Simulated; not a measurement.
## Single-point calculation of TiSi

The run: single-point calculation of TiSi (P1, 2 atoms in the cell). Method and program: DFT PBEsol, scalar-relativistic, plane waves, PAW, no spin polarisation.

The structure derives from a Materials Project entry. It belongs to a series of runs on one base structure; here: all atoms moved at random, sigma 0.15 A a component, cell strained at random, sigma 0.06. Figures and captions count atoms from 1; the log counts them from 0 in places.

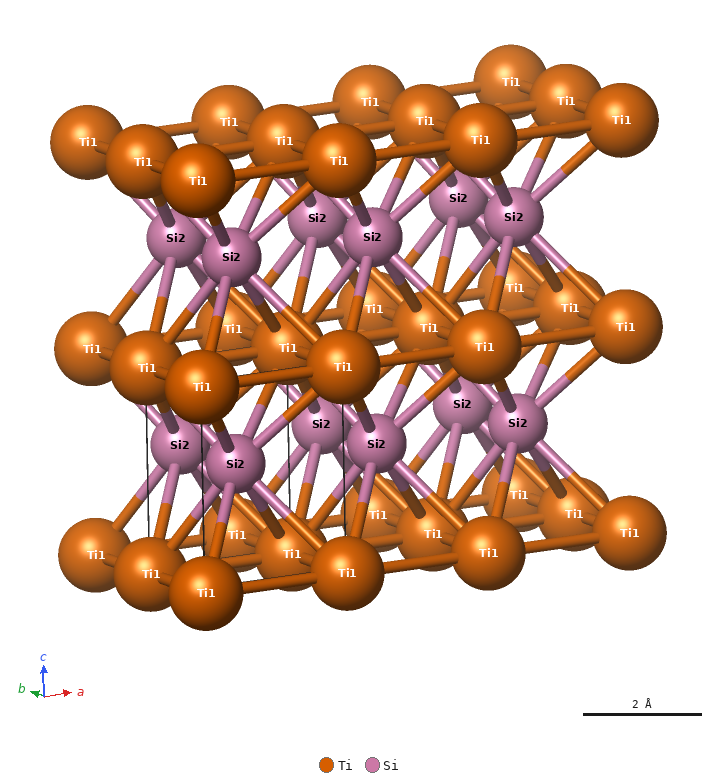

Figure 1. The structure as given in the input (ball-and-stick view of the cell of the calculation, set on other vectors, repeated 3 × 2 × 2, seen slightly off an axis; atoms are numbered from 1 in the order of the input).

Input
```yaml
crystal:
  lattice:
    - [3.5108519067, -0.0254283187, -0.1693058979]
    - [-0.1043003141, 1.7593843502, 2.0710426831]
    - [-0.0801287655, -1.8856234289, 2.1812025333]
  atoms:
    - { symbol: Ti, position: [-0.0202454212, 0.0125470957, 0.0545448221] }
    - { symbol: Si, position: [0.5202454212, 0.5889529043, 0.5469551779] }
basis:
  ecutwfc: 420
kpoints:
  mp_grid: { grid: [10, 12, 12] }
hamiltonian:
  xc: pbesol
scf:
  occupations: { method: gaussian, width: 0.15 }
output:
  forces: true
  stress: true
  eigenvalues: true
```

Machine: 1 thread of Intel Xeon @ 2.50GHz (Skylake/Cascade Lake), 189 GiB of memory available, shared host.

Launched with:
```bash
dft run input.yaml --threads 1 --pin off --max-ram 2560MiB --backend cpu --events-out ev --progress --plain --runs-dir out
```

Output
```
Engine: dft, x86_64-unknown-linux-gnu
Pseudopotentials: kind: paw
Pseudopotential: Ti, paw, valence charge 12, recommended cutoff 420 eV (normal), Ti.paw
Pseudopotential: Si, paw, valence charge 4, recommended cutoff 420 eV (normal), Si.paw
Functional definition: PBEsol
  exchange = pbesol_x
  correlation = pbesol_c
Crystal: 2 atoms, lattice volume = 27.125 Å³
Basis set: ecut = 420 eV, 535 PW (Γ), exchange–correlation on 48×40×40 points (8 copies of the dense FFT grid, shifted against one another)
Bands: 12, of which v1, the nominal top of the filled ones, is band 8 counted from 1 (7 counted from 0)
Symmetry: 1 space group operations
Space group: P1 (ITA 1), of the structure as read, at distance tolerance 3.0e-5 Å
k-points: 724 of 1440 (time reversal used)
Non-local potential: Ti, projectors of the file, l = 0: 3, l = 1: 2, l = 2: 3, l = 3: 1
Non-local potential: Si, projectors of the file, l = 0: 2, l = 1: 2, l = 2: 2
PAW form: soft (Blöchl's): semilocal exchange-correlation on the pseudo side does not see the compensation charge
PAW frozen core: Ti, regenerated for the run's functional, and the local potential with it (the file was generated under x = pbe(κ = 0.804, μ = 0.2195149727645171), c = pbe(β = 0.06672455060314922))
PAW frozen core: Si, regenerated for the run's functional, and the local potential with it (the file was generated under x = pbe(κ = 0.804, μ = 0.2195149727645171), c = pbe(β = 0.06672455060314922))
PAW one-centre angular grid: Ti, 590 points (default); XC on 64 Gauss nodes
PAW one-centre angular grid: Si, 110 points (default); XC on 64 Gauss nodes
Initial density: superposition of atomic densities (neutral atoms: chi_scale 0, normalization atom), corrected by the library's trained network
Initial wavefunctions: pseudopotential atomic-orbital guess
Functional: x = pbesol(κ = 0.804, μ = 0.12345679012345678), c = pbesol(β = 0.046)
SCF iter   1: F=—  HF=-3096.237215 eV  |F-HF|=—  |Δ(HF+E_count)|=         —  Δρ=6.63e-3  dr2=7.97e-3  ethr=1.77e-3  ⟨swp⟩=5.0  Hψ=46722  notcnv=0
preconditioner: auto → none  [metal: Δε(μ)=0.017 eV  Ē_g=6.549 eV  σ=0.150 eV  W_gap=0.07  n_scr=6 (ndim 8)  ℏωp=20.2 eV  f_vac=0.000  D(μ)=0.86/eV (n_scr^D=6)  sad-step TF]
SCF iter   2: F=—  HF=-3096.234902 eV  |F-HF|=—  |Δ(HF+E_count)|=   2.31e-3  Δρ=3.36e-3  dr2=2.51e-3  ethr=4.98e-5  ⟨swp⟩=1.2  Hψ=14879  notcnv=0
SCF iter   3: F=—  HF=-3096.234163 eV  |F-HF|=—  |Δ(HF+E_count)|=   7.39e-4  Δρ=4.60e-4  dr2=7.00e-5  ethr=1.57e-5  ⟨swp⟩=2.4  Hψ=12957  notcnv=0
SCF iter   4: F=—  HF=-3096.234124 eV  |F-HF|=—  |Δ(HF+E_count)|=   3.92e-5  Δρ=1.99e-4  dr2=1.97e-5  ethr=4.38e-7  ⟨swp⟩=2.1  Hψ=13045  notcnv=0
SCF iter   5: F=—  HF=-3096.234118 eV  |F-HF|=—  |Δ(HF+E_count)|=   5.88e-6  Δρ=6.45e-5  dr2=2.10e-6  ethr=1.23e-7  ⟨swp⟩=2.3  Hψ=11319  notcnv=0
SCF iter   6: F=—  HF=-3096.234118 eV  |F-HF|=—  |Δ(HF+E_count)|=   5.85e-7  Δρ=1.63e-5  dr2=1.20e-7  ethr=1.31e-8  ⟨swp⟩=2.3  Hψ=11389  notcnv=0
SCF iter   7: F=-3096.234118 eV  HF=-3096.234118 eV  |F-HF|=1.11e-9  |Δ(HF+E_count)|=   3.13e-8  Δρ=2.32e-6  dr2=1.89e-9  ethr=6.25e-10  ⟨swp⟩=4.0  Hψ=25554  notcnv=0
SCF 1 converged in 7 iterations: F = -3096.234118 eV  dr2 = 1.89e-9
  greatest PAW one-centre occupation: 0.999 electrons in one spin orbital (limit 2), on the Ti atom at site 0 (counted from 0), in its partial waves of l = 0
SCF converged after 7 iterations
Free energy (F): -3096.234118 eV
Harris-Foulkes:  -3096.234118 eV  (|F-HF|=1.11e-9)
Internal energy: -3096.224250 eV  (E = F + TS)
E sigma→0 (E₀):  -3096.229184 eV
Entropy (-TS):   -0.009868 eV (-4.934 meV/atom)
Fermi energy:    14.384769 eV
--- Per-component energies (eV) ---
  E_band       = -110.414623
  E_kinetic    = 321.479012
  E_local      = -913.323716  (includes V_loc(G=0)·N_el)
  E_nonlocal   = 36.321619
  E_hartree    = 396.576228
  E_xc         = -155.326063
  E_vxc        = -173.508271  (∫ρ·V_xc dr)
  E_paw        = -1522.426997  (= ΣΔE_a)
  E_vpaw       = -174.535136  (= ΣTr[D̂ρ^β])
  E_aug_tail   = 0.000124  (compensation charges beyond the density's cutoff)
  E_ewald      = -1259.695401
  E_core_change = 0.170945  (= ΣΔE_core)
  E_smearing   = -0.009868  (= −TS)
  E_closure    = -0.000000  (closes the sum)
  Σ components = -3096.234118   (vs F -3096.234118, Δ=0.00e0)
--- Forces (eV/Å), atoms counted from 1 ---
  atom   1  Ti     2.10030894     1.49839732     0.65959276
  atom   2  Si    -2.10032012    -1.49839063    -0.65959095
  max |Σ_I F_I| component: 1.12e-5 eV/Å
--- Stress (GPa, compression-positive) ---
       21.320059       5.644959       3.185688
        5.644959      10.883013       1.008090
        3.185690       1.008089      10.574593
  P = ⅓ Tr σ = 14.2592 GPa (142.592 kbar)
--- Band table (eV; the first three rows and the last of 724) ---
  k-point 0: bands = ["-41.8407", "-18.3526", "-18.0562", "-17.8228", "2.4654", "11.8461", "12.9751", "14.0358", "15.8104", "16.8083", "17.2679", "18.7882"]
  k-point 1: bands = ["-41.8372", "-18.3488", "-18.0857", "-17.8236", "2.5998", "11.8989", "12.9227", "13.7457", "16.0906", "16.8144", "17.1684", "18.2050"]
  k-point 2: bands = ["-41.8275", "-18.3386", "-18.1678", "-17.8232", "2.9964", "11.8777", "12.7674", "13.2050", "16.3754", "16.7650", "17.0031", "17.7436"]
  k-point 723: bands = ["-41.6935", "-18.4807", "-18.3615", "-18.2754", "9.1277", "10.0208", "10.5302", "11.5842", "16.6481", "17.0048", "17.5402", "18.6074"]
```

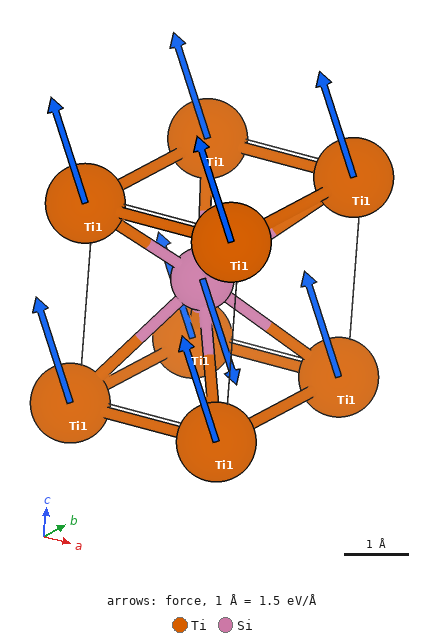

Figure 2. Forces on the atoms as blue arrows (ball-and-stick view of the cell of the calculation, set on other vectors, seen at an oblique angle; atoms are numbered from 1 in the order of the input). The largest act on Si2 (2.66 eV/Å); Ti1 (2.66 eV/Å). The geometry is not a stationary point of this energy.

Key numbers

```tsv
quantity	value
outcome	converged
space group (tolerance 0.01 Å)	P1 (1)
electrons treated	16
free energy	−3096.2341 eV
Fermi energy	14.385 eV
gap on the k-point mesh	none (metallic)
pressure	14.26 GPa
largest force (length of the vector)	2.663 eV/Å
wall time	41 s
peak memory	0.6 GiB
```
